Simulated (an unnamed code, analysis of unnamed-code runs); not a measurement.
**A hop of Na in LaBr3 (P6_3/m), charge +1**

How high is the barrier when Na changes place in LaBr3 (P6_3/m)? The case: Na_i hop between interstitial places, charge +1, in a cell of 72 host atoms with 1 Na put in.

Main program and level: unnamed code; plane-wave PAW DFT, PBEsol; nudged elastic band between two relaxed defect structures at fixed charge in a uniform background.

**1. The structure**

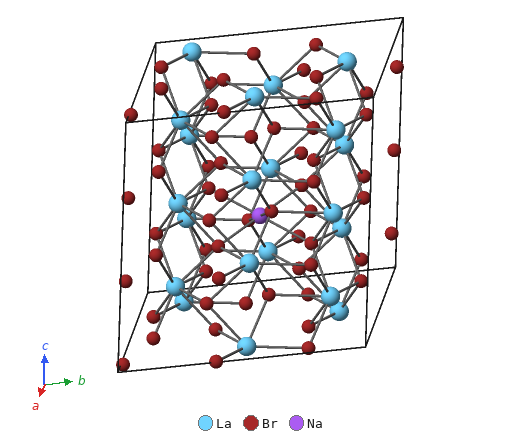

The starting structure, seen slightly off an axis (lanthanum blue, bromine red, sodium purple). Bonds to atoms that aren't drawn are left out. Some periodic images of atoms are drawn too.

The cell holds 73 atoms: 18 La, 54 Br and 1 Na. Its edges and angles: a = 13.754 Å, b = 13.754 Å, c = 13.318 Å, α = 90.0°, β = 90.0°, γ = 120.0°. It derives from LaBr3 (space group P6_3/m). Nearest the centre at fractional (0.000, 0.000, 0.750): Na73 at 1.11 Å, Br72 at 2.79 Å, Br61 at 2.79 Å, Br60 at 2.79 Å, Br43 at 3.56 Å, Br40 at 3.56 Å, Br33 at 3.56 Å, Br64 at 3.56 Å. The cell carries charge +1.

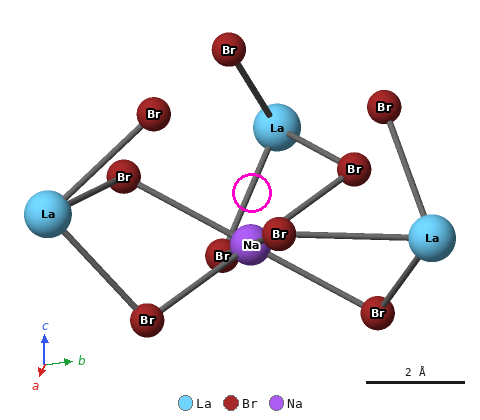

The atoms within 5 Å of the centre. A ring marks the middle of the ideal hop wherever no atom is near it.

The cell's shortest repeat is 13.3 Å.

**2. Relaxation of the start point, charge +1**

A barrier is counted from a minimum, so both ends are relaxed first. Small random displacements break the symmetry of the ideal sites, so that the defect can distort if it gains by it. The charge of +1 is set by the electron count, and a uniform background keeps the cell neutral.

Input file qp1.start/input.yaml:

```yaml
crystal:
  lattice:
    - [11.9114944, 6.87710455, 0.0]
    - [-11.91149445, 6.87710447, 0.0]
    - [0.0, 0.0, 13.31769232]
  atoms:
    - { symbol: La, position: [0.0, 0.33333333, 0.25] }
    - { symbol: La, position: [0.33333333, 0.0, 0.25] }
    - { symbol: La, position: [0.66666667, 0.66666667, 0.25] }
    - { symbol: La, position: [0.0, 0.66666667, 0.08333333] }
    - { symbol: La, position: [0.33333333, 0.33333333, 0.08333333] }
    - { symbol: La, position: [0.66666667, 0.0, 0.08333333] }
    - { symbol: Br, position: [0.10461108, 0.59539604, 0.25] }
    - { symbol: Br, position: [0.43794441, 0.26206271, 0.25] }
    - { symbol: Br, position: [0.77127774, 0.92872937, 0.25] }
    - { symbol: Br, position: [0.1758817, 0.43794441, 0.08333333] }
    - { symbol: Br, position: [0.50921503, 0.10461108, 0.08333333] }
    - { symbol: Br, position: [0.84254837, 0.77127774, 0.08333333] }
    - { symbol: Br, position: [0.22872226, 0.07127063, 0.08333333] }
    - { symbol: Br, position: [0.56205559, 0.73793729, 0.08333333] }
    - { symbol: Br, position: [0.89538892, 0.40460396, 0.08333333] }
    - { symbol: Br, position: [0.15745163, 0.22872226, 0.25] }
    - { symbol: Br, position: [0.49078497, 0.89538892, 0.25] }
    - { symbol: Br, position: [0.8241183, 0.56205559, 0.25] }
    - { symbol: Br, position: [0.07127063, 0.84254837, 0.25] }
    - { symbol: Br, position: [0.40460396, 0.50921503, 0.25] }
    - { symbol: Br, position: [0.73793729, 0.1758817, 0.25] }
    - { symbol: Br, position: [0.26206271, 0.8241183, 0.08333333] }
    - { symbol: Br, position: [0.59539604, 0.49078497, 0.08333333] }
    - { symbol: Br, position: [0.92872937, 0.15745163, 0.08333333] }
    - { symbol: La, position: [0.0, 0.33333333, 0.58333333] }
    - { symbol: La, position: [0.33333333, 0.0, 0.58333333] }
    - { symbol: La, position: [0.66666667, 0.66666667, 0.58333333] }
    - { symbol: La, position: [0.0, 0.66666667, 0.41666667] }
    - { symbol: La, position: [0.33333333, 0.33333333, 0.41666667] }
    - { symbol: La, position: [0.66666667, 0.0, 0.41666667] }
    - { symbol: Br, position: [0.10461108, 0.59539604, 0.58333333] }
    - { symbol: Br, position: [0.43794441, 0.26206271, 0.58333333] }
    - { symbol: Br, position: [0.77127774, 0.92872937, 0.58333333] }
    - { symbol: Br, position: [0.1758817, 0.43794441, 0.41666667] }
    - { symbol: Br, position: [0.50921503, 0.10461108, 0.41666667] }
    - { symbol: Br, position: [0.84254837, 0.77127774, 0.41666667] }
    - { symbol: Br, position: [0.22872226, 0.07127063, 0.41666667] }
    - { symbol: Br, position: [0.56205559, 0.73793729, 0.41666667] }
    - { symbol: Br, position: [0.89538892, 0.40460396, 0.41666667] }
    - { symbol: Br, position: [0.15745163, 0.22872226, 0.58333333] }
    - { symbol: Br, position: [0.49078497, 0.89538892, 0.58333333] }
    - { symbol: Br, position: [0.8241183, 0.56205559, 0.58333333] }
    - { symbol: Br, position: [0.07127063, 0.84254837, 0.58333333] }
    - { symbol: Br, position: [0.40460396, 0.50921503, 0.58333333] }
    - { symbol: Br, position: [0.73793729, 0.1758817, 0.58333333] }
    - { symbol: Br, position: [0.26206271, 0.8241183, 0.41666667] }
    - { symbol: Br, position: [0.59539604, 0.49078497, 0.41666667] }
    - { symbol: Br, position: [0.92872937, 0.15745163, 0.41666667] }
    - { symbol: La, position: [0.0, 0.33333333, 0.91666667] }
    - { symbol: La, position: [0.33333333, 0.0, 0.91666667] }
    - { symbol: La, position: [0.66666667, 0.66666667, 0.91666667] }
    - { symbol: La, position: [0.0, 0.66666667, 0.75] }
    - { symbol: La, position: [0.33333333, 0.33333333, 0.75] }
    - { symbol: La, position: [0.66666667, 0.0, 0.75] }
    - { symbol: Br, position: [0.10461108, 0.59539604, 0.91666667] }
    - { symbol: Br, position: [0.43794441, 0.26206271, 0.91666667] }
    - { symbol: Br, position: [0.77127774, 0.92872937, 0.91666667] }
    - { symbol: Br, position: [0.1758817, 0.43794441, 0.75] }
    - { symbol: Br, position: [0.50921503, 0.10461108, 0.75] }
    - { symbol: Br, position: [0.84254837, 0.77127774, 0.75] }
    - { symbol: Br, position: [0.22872226, 0.07127063, 0.75] }
    - { symbol: Br, position: [0.56205559, 0.73793729, 0.75] }
    - { symbol: Br, position: [0.89538892, 0.40460396, 0.75] }
    - { symbol: Br, position: [0.15745163, 0.22872226, 0.91666667] }
    - { symbol: Br, position: [0.49078497, 0.89538892, 0.91666667] }
    - { symbol: Br, position: [0.8241183, 0.56205559, 0.91666667] }
    - { symbol: Br, position: [0.07127063, 0.84254837, 0.91666667] }
    - { symbol: Br, position: [0.40460396, 0.50921503, 0.91666667] }
    - { symbol: Br, position: [0.73793729, 0.1758817, 0.91666667] }
    - { symbol: Br, position: [0.26206271, 0.8241183, 0.75] }
    - { symbol: Br, position: [0.59539604, 0.49078497, 0.75] }
    - { symbol: Br, position: [0.92872937, 0.15745163, 0.75] }
    - { symbol: Na, position: [0.0, 0.0, 0.666667] }
total_charge: 1
basis:
  ecutwfc: 420
  xc_grid: 2
hamiltonian:
  xc: pbesol
kpoints:
  mp_grid: { grid: [1, 1, 1], shift: [0.25, 0.25, 0.25] }
scf:
  occupations: { method: fixed }
  max_iter: 120
output:
  forces: true
relax:
  f_tol: 0.02
  max_steps: 70
  random_displacement: { amplitude: 0.03, seed: 8165 }
```

Started as:

```bash
$ dft run input.yaml --threads 4 --pin off --max-ram 14131MiB --backend cpu --events-out ev --progress --plain --runs-dir out
```

Numbers of over 12 decimals in the logs are rounded to 6 here.

Log:

```text
[... repeated set-up lines and file paths are left out, and long positions are rounded to six places ...]
The last accepted step is kept in <dir> (removed where the run ends without a failure and the disk answers)
Engine: dft, aarch64-unknown-linux-gnu
Pseudopotentials: kind: paw
Pseudopotential: La, paw, valence charge 11, recommended cutoff 420 eV (normal), La.paw
Pseudopotential: Br, paw, valence charge 7, recommended cutoff 420 eV (normal), Br.paw
Pseudopotential: Na, paw, valence charge 9, recommended cutoff 420 eV (normal), Na.paw
Functional definition: PBEsol
  exchange = pbesol_x
  correlation = pbesol_c
Crystal: 73 atoms, lattice volume = 2181.880 Å³
Basis set: ecut = 420 eV, 42573 PW (Γ), exchange–correlation on 192×192×180 points (8 copies of the dense FFT grid, shifted against one another)
Bands: 365, of which v1, the nominal top of the filled ones, is band 292 counted from 1 (291 counted from 0)
Symmetry: 1 space group operations
k-points: 1
Non-local potential: La, projectors of the file, l = 0: 3, l = 1: 2, l = 2: 2, l = 3: 3
Non-local potential: Br, projectors of the file, l = 0: 2, l = 1: 2, l = 2: 2
Non-local potential: Na, projectors of the file, l = 0: 3, l = 1: 2, l = 2: 1
PAW form: soft (Blöchl's): semilocal exchange-correlation on the pseudo side does not see the compensation charge
PAW frozen core: La, regenerated for the run's functional, and the local potential with it (the file was generated under x = pbe(κ = 0.804, μ = 0.219515), c = pbe(β = 0.066725))
PAW frozen core: Br, regenerated for the run's functional, and the local potential with it (the file was generated under x = pbe(κ = 0.804, μ = 0.219515), c = pbe(β = 0.066725))
PAW frozen core: Na, regenerated for the run's functional, and the local potential with it (the file was generated under x = pbe(κ = 0.804, μ = 0.219515), c = pbe(β = 0.066725))
PAW one-centre angular grid: La, 590 points (default); XC on 64 Gauss nodes
PAW one-centre angular grid: Br, 110 points (default); XC on 64 Gauss nodes
PAW one-centre angular grid: Na, 110 points (default); XC on 64 Gauss nodes
Initial density: superposition of atomic densities (neutral atoms scaled as one to the charged cell's electrons: chi_scale 0, normalization atom), corrected by the library's trained network
Initial wavefunctions: pseudopotential atomic-orbital guess
Functional: x = pbesol(κ = 0.804, μ = 0.123457), c = pbesol(β = 0.046)
SCF iter   1: F=—  HF=-260303.099310 eV  |F-HF|=—  |Δ(HF+E_count)|=         —  Δρ=3.66e-3  dr2=4.81e-1  ethr=1.77e-3  ⟨swp⟩=7.0  Hψ=1483  notcnv=0  defer=54
preconditioner: auto → Resta (q_TF=auto, 2.190 Å⁻¹)  ε∞=4.5  [insulator: Δε(μ)=2.942 eV  Ē_g=9.856 eV  n_scr=404 (ndim 8)  ℏωp=18.5 eV  f_vac=0.064  ε∞_Penn≈4.5]
SCF iter   2: F=—  HF=-260303.071997 eV  |F-HF|=—  |Δ(HF+E_count)|=   2.73e-2  Δρ=1.74e-3  dr2=6.29e-2  ethr=8.24e-5  ⟨swp⟩=4.0  Hψ=558  notcnv=0  defer=70
SCF iter   3: F=—  HF=-260303.092726 eV  |F-HF|=—  |Δ(HF+E_count)|=   2.07e-2  Δρ=5.43e-4  dr2=5.76e-3  ethr=1.08e-5  ⟨swp⟩=4.0  Hψ=641  notcnv=0  defer=71
SCF iter   4: F=—  HF=-260303.095195 eV  |F-HF|=—  |Δ(HF+E_count)|=   2.47e-3  Δρ=7.92e-5  dr2=3.00e-4  ethr=9.86e-7  ⟨swp⟩=2.0  Hψ=529  notcnv=0  defer=71
SCF iter   5: F=—  HF=-260303.095306 eV  |F-HF|=—  |Δ(HF+E_count)|=   1.11e-4  Δρ=2.54e-5  dr2=3.31e-5  ethr=5.15e-8  ⟨swp⟩=2.0  Hψ=651  notcnv=0  defer=71
SCF iter   6: F=-260303.095346 eV  HF=-260303.095340 eV  |F-HF|=6.26e-6  |Δ(HF+E_count)|=   3.35e-5  Δρ=9.75e-6  dr2=4.10e-6  ethr=1.71e-9  ⟨swp⟩=5.0  Hψ=1227  notcnv=0
SCF 1 converged in 6 iterations: F = -260303.095346 eV  dr2 = 4.10e-6
  greatest PAW one-centre occupation: 0.999 electrons in one spin orbital (limit 2), on the Na atom at site 72 (counted from 0), in its partial waves of l = 0
relax step   1: F+E_penalty+E_count = -260303.09534590 eV  Δ(F+E_penalty+E_count) = +0.000e0 eV  max|allowed force component| = 5.715e-1 eV/Å  Δτ_max = 0.0000 Å  (6 SCF iters, dr2 threshold 1.00e-5 eV, accepted)
[... the SCF cycles and remarks between the steps are left out from here to the last step ...]
relax step   2: F+E_penalty+E_count = -260303.08719939 eV  Δ(F+E_penalty+E_count) = +8.147e-3 eV  max|allowed force component| = 7.189e-1 eV/Å  Δτ_max = 0.1261 Å  (7 SCF iters, dr2 threshold 2.04e-5 eV, rejected (line search))
relax step   3: F+E_penalty+E_count = -260303.34750237 eV  Δ(F+E_penalty+E_count) = -2.522e-1 eV  max|allowed force component| = 5.150e-2 eV/Å  Δτ_max = 0.0630 Å  (8 SCF iters, accepted)
SCF iter   1: F=—  HF=-260303.357425 eV  |F-HF|=—  |Δ(HF+E_count)|=         —  Δρ=5.27e-4  dr2=1.07e-2  ethr=3.31e-5  ⟨swp⟩=3.0  Hψ=572  notcnv=0  defer=71
SCF iter   2: F=—  HF=-260303.354854 eV  |F-HF|=—  |Δ(HF+E_count)|=   2.57e-3  Δρ=2.54e-4  dr2=2.06e-3  ethr=1.83e-6  ⟨swp⟩=4.0  Hψ=666  notcnv=0  defer=71
SCF iter   3: F=—  HF=-260303.354245 eV  |F-HF|=—  |Δ(HF+E_count)|=   6.09e-4  Δρ=4.24e-5  dr2=5.31e-5  ethr=3.53e-7  ⟨swp⟩=3.0  Hψ=635  notcnv=0  defer=71
SCF iter   4: F=—  HF=-260303.353378 eV  |F-HF|=—  |Δ(HF+E_count)|=   8.67e-4  Δρ=9.32e-6  dr2=2.95e-6  ethr=9.09e-9  ⟨swp⟩=2.0  Hψ=638  notcnv=0  defer=71
SCF iter   5: F=—  HF=-260303.353378 eV  |F-HF|=—  |Δ(HF+E_count)|=   8.22e-7  Δρ=2.87e-6  dr2=3.92e-7  ethr=5.05e-10  ⟨swp⟩=2.0  Hψ=638  notcnv=0  defer=71
SCF iter   6: F=-260303.353379 eV  HF=-260303.353379 eV  |F-HF|=2.49e-8  |Δ(HF+E_count)|=   2.08e-7  Δρ=9.49e-7  dr2=5.63e-8  ethr=1.71e-11  ⟨swp⟩=5.0  Hψ=1269  notcnv=0
SCF 4 converged in 6 iterations: F = -260303.353379 eV  dr2 = 5.63e-8
relax step   4: F+E_penalty+E_count = -260303.35337866 eV  Δ(F+E_penalty+E_count) = -5.876e-3 eV  max|allowed force component| = 7.279e-3 eV/Å  Δτ_max = 0.0152 Å  (6 SCF iters, accepted)
SCF converged after 6 iterations
Free energy (F): -260303.353379 eV
Harris-Foulkes:  -260303.353379 eV  (|F-HF|=2.49e-8)
Internal energy: -260303.353379 eV  (E = F + TS)
E sigma→0 (E₀):  -260303.353379 eV
Fermi energy:    4.765468 eV
--- Per-component energies (eV) ---
  E_band       = -2152.812425
  E_kinetic    = 10769.539892
  E_local      = -22225.580309  (includes V_loc(G=0)·N_el)
  E_nonlocal   = 5694.292913
  E_hartree    = 6894.071360
  E_xc         = -16660.634217
  E_vxc        = -8319.702293  (∫ρ·V_xc dr)
  E_paw        = -215138.449714  (= ΣΔE_a)
  E_vpaw       = -1859.502518  (= ΣTr[D̂ρ^β])
  E_aug_tail   = -0.000057  (compensation charges beyond the density's cutoff)
  E_ewald      = -29644.681709
  E_core_change = 8.088462  (= ΣΔE_core)
  E_smearing   = -0.000000  (= −TS)
  E_closure    = 0.000000  (closes the sum)
  E_deformation_potential = 12.657722  (in the stress; not in F)
  Σ components = -260303.353379   (vs F -260303.353379, Δ=0.00e0)
--- Forces (eV/Å), atoms counted from 1 ---
  atom   1  La    -0.00413156     0.00413215     0.00284842
  atom   2  La     0.00244023     0.00010944     0.00040235
  [... 30 atoms left out ...]
  atom  33  Br     0.00171414     0.00029992     0.00078207
  [... 6 atoms left out ...]
  atom  40  Br    -0.00038648    -0.00598398     0.00279704
  [... 2 atoms left out ...]
  atom  43  Br    -0.00145518     0.00367419     0.00121352
  [... 13 atoms left out ...]
  atom  57  Br    -0.00172993    -0.00339216     0.00278903
  [... 2 atoms left out ...]
  atom  60  Br     0.00162411    -0.00262412    -0.00668235
  atom  61  Br     0.00134318    -0.00156773    -0.00108100
  [... 2 atoms left out ...]
  atom  64  Br    -0.00252323     0.00207658    -0.00135619
  [... 2 atoms left out ...]
  atom  67  Br    -0.00048249     0.00439567     0.00098023
  [... 4 atoms left out ...]
  atom  72  Br    -0.00067311    -0.00079645    -0.00037285
  atom  73  Na     0.00356429     0.00197219     0.00017177
  max |Σ_I F_I| component: 6.58e-5 eV/Å
--- Relaxed structure (4 steps of the walk, 3 accepted, 0 SCFs on fresh bases) ---
  F+E_penalty+E_count = -260303.35337866 eV   max|allowed force component| = 7.279e-3 eV/Å
  atoms:
    - { symbol: La, position: [0.000610, 0.333291, 0.249820] }
    - { symbol: La, position: [0.332618, -0.000318, 0.249795] }
    [... 30 atoms left out ...]
    - { symbol: Br, position: [0.771411, 0.927544, 0.583881] }
    [... 6 atoms left out ...]
    - { symbol: Br, position: [0.156155, 0.229125, 0.583871] }
    [... 2 atoms left out ...]
    - { symbol: Br, position: [0.072756, 0.844213, 0.583953] }
    [... 13 atoms left out ...]
    - { symbol: Br, position: [0.771047, 0.928581, 0.915798] }
    [... 2 atoms left out ...]
    - { symbol: Br, position: [0.844416, 0.771879, 0.749959] }
    - { symbol: Br, position: [0.228663, 0.072962, 0.749647] }
    [... 2 atoms left out ...]
    - { symbol: Br, position: [0.157469, 0.229361, 0.915748] }
    [... 2 atoms left out ...]
    - { symbol: Br, position: [0.071906, 0.842791, 0.915902] }
    [... 4 atoms left out ...]
    - { symbol: Br, position: [0.927379, 0.156176, 0.749663] }
    - { symbol: Na, position: [3.8499140713660666e-6, 0.000366, 0.666408] }
```

Run time: 2.1 min. Hardware: 4 threads of Arm Neoverse V2, shared host; peak memory 3.9 GiB; 8.3 min of CPU time.

Relaxation path:

```csv
step,energy less that of the first step (eV),largest force component (eV/Å)
1,0.0000,0.5715
2,0.0081,0.7189
3,-0.2522,0.0515
4,-0.2580,0.0073
```

Relaxation step 2 was tried and not accepted.

The atoms that moved most (Å, from the sites as typed, ahead of the random displacement, the mean shift of all atoms taken out):

```csv
atom,dx,dy,dz,length
La25,-0.050,0.012,-0.018,0.055
La53,-0.014,0.049,0.017,0.053
La54,-0.035,-0.035,0.019,0.053
La26,0.035,0.035,-0.019,0.053
La52,0.047,-0.011,0.020,0.052
La27,0.014,-0.046,-0.017,0.051
La28,0.001,-0.024,-0.025,0.035
La30,-0.021,0.009,-0.026,0.035
```

Neighbours of Na73 at the end:

```csv
atom,distance (Å)
Br33,2.991
Br72,2.993
Br40,2.994
Br60,2.995
Br43,2.995
Br61,2.996
Br48,4.328
Br37,4.330
Br36,4.330
Br57,4.337
Br64,4.338
Br67,4.343
```

Read from the output:

| Quantity | Value |
| --- | --- |
| free energy | -260303.3534 eV |
| r.m.s. move of the farther half of the atoms | 0.01393 Å |
| largest move from the ideal geometry of this structure, a common shift of the far atoms taken out | 0.05497 Å |

The relaxation gained 0.258 eV and ended with a largest force component of 0.0073 eV/Å.

(Continued in part 2 of 4.)

[Logs are printed without paths, hosts, clocks, repeated set-up lines and the standing remarks that a program may print on its own settings, such as how far it seeks lower states.]

[Hosts, paths, dates, database ids (printed as entryN), source tags and the programs' standing remarks are cut or masked in the printed files.]
